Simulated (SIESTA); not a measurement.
# A series of single points on Na

System: Na (I4/mmm, 1 atom in the cell).
Method: Kohn-Sham DFT of a periodic cell, PBE, PseudoDojo 0.4 standard, converted to PSML, no spin polarisation (SIESTA 5.4.2).

The 7 runs differ only in the geometry, by an even scaling of the cell at fixed fractional positions. The structure derives from a Materials Project entry.

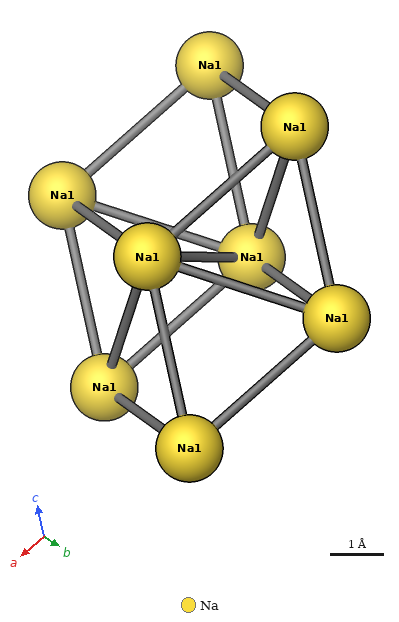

Figure 1. The structure of run 4 (ball-and-stick view of the cell of the calculation, seen at an oblique angle; atoms are numbered from 1 in the order of the input).

**Input of run 4**
```
SystemName                      Na
SystemLabel                     Na
NumberOfSpecies                 1
NumberOfAtoms                   1
%block ChemicalSpeciesLabel
  1  11 Na
%endblock ChemicalSpeciesLabel

LatticeConstant                 1.0 Ang
%block LatticeVectors
    -1.8882910800     1.8882910800     2.6372766800
     1.8882910800    -1.8882910800     2.6372766800
     1.8882910800     1.8882910800    -2.6372766800
%endblock LatticeVectors
AtomicCoordinatesFormat         Ang
%block AtomicCoordinatesAndAtomicSpecies
     0.0000000000     0.0000000000     0.0000000000  1
%endblock AtomicCoordinatesAndAtomicSpecies

%block kgrid.MonkhorstPack
   10   0   0  0.0
    0  10   0  0.0
    0   0  10  0.0
%endblock kgrid.MonkhorstPack
XC.Functional                   GGA
XC.Authors                      PBE
PAO.BasisSize                   DZP
PAO.EnergyShift                 0.003 Ry
Mesh.Cutoff                     800 Ry
OccupationFunction              FD
ElectronicTemperature           0.05 eV
MaxSCFIterations                120
SCF.MustConverge                false
SCF.Mixer.Method                Pulay
SCF.Mixer.Weight                0.25
SCF.Mixer.History               8
SCF.DM.Tolerance                5.0e-05
SCF.H.Tolerance                 1.0e-03 eV
WriteForces                     true
Charge.Mulliken                 end
%block PAO.Basis
  Na 4
  n=2 0 2
    2.919 0.000
  n=3 0 2
    9.500 0.000
  n=2 1 2
    3.442 0.000
  n=3 1 1
    9.500
%endblock PAO.Basis
```

Command:
```bash
siesta < Na.fdf > Na.out 2>&1
```

Run 6 differs from it as follows:
```diff
-    -1.8882910800     1.8882910800     2.6372766800
-     1.8882910800    -1.8882910800     2.6372766800
-     1.8882910800     1.8882910800    -2.6372766800
+    -1.9131398649     1.9131398649     2.6719816688
+     1.9131398649    -1.9131398649     2.6719816688
+     1.9131398649     1.9131398649    -2.6719816688
```

**Results, with one run withheld**

```tsv
run	volume per atom (Å³)	free energy per atom, from the lowest run given (meV)	pressure (GPa)
1	35.357	5.65	0.67
2	36.110	2.95	0.48
3	36.862	1.13	0.29
4	37.614	0.16	0.12
5	38.367	0.00	−0.05
6	39.119	?	?
7	39.871	1.93	−0.35
```

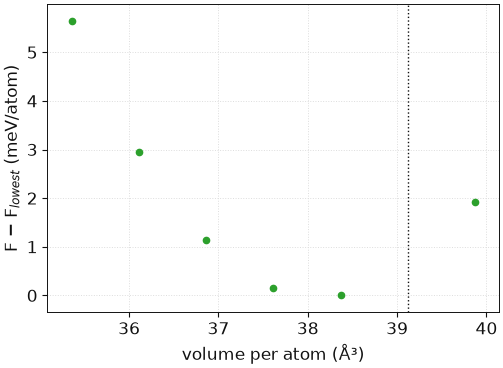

Figure 2. Free energy per atom of the runs given; the dotted line marks run 6.

Estimate the energy of run 6 from the others.

A cubic polynomial in V^(−2/3) (the Birch–Murnaghan form), fitted to the 6 runs given, misses them by under 0.01 meV per atom. With x = V^(−2/3) − 0.08955 Å⁻², it reads F = 0.44709 + 733.38 x + 2.7344e+05 x² − 3.9862e+06 x³ (meV per atom). At run 6 it gives 0.60 meV per atom, and the run itself gives 0.61. The slope of the fit gives a pressure −dF/dV of −0.21 GPa there, and the run prints −0.21 GPa. The fit has its minimum at 38.147 Å³ per atom, where V d²F/dV² gives 8.4 GPa. Cell shape and fractional positions are held, so this is the stiffness under even scaling; the relaxed bulk modulus wasn't computed.

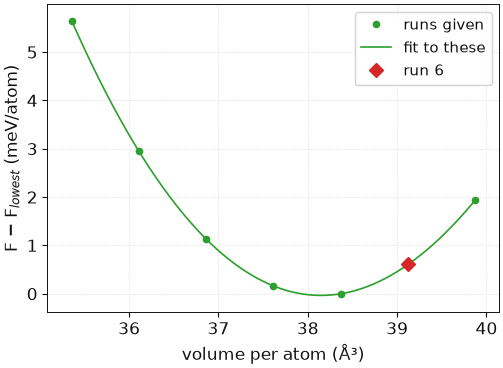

Figure 3. The fit and the withheld run.

**Some lines of the output (run 6)**
```
[...]
outcell: Cell volume (Ang**3)        :     39.1189
stepf: Fermi-Dirac step function
siesta: Etot    =     -1243.722824
siesta: FreeEng =     -1243.728266
        iscf     Eharris(eV)        E_KS(eV)     FreeEng(eV)     dDmax    Ef(eV) dHmax(eV)
siesta: E_KS(eV) =            -1243.7388
siesta: E_KS - E_eggbox =     -1243.7388
siesta: Etot    =     -1243.738754
siesta: FreeEng =     -1243.744195
siesta:         Fermi =      -3.555648
siesta: Cell volume =         39.118925 Ang**3
    Orbital volume contribution        =           1.654854 eV
```

Notes: Points of doubt noted for this run: mulliken charges of long orbitals. With a small basis of atomic orbitals these values can differ much from converged plane-wave results.

Run times: 7 timed runs behind this (PBE single point) took 9.7 to 11 s of wall time each (median 11 s), on one thread of Arm Neoverse V2. The hosts were shared with other jobs, which can slow a run.
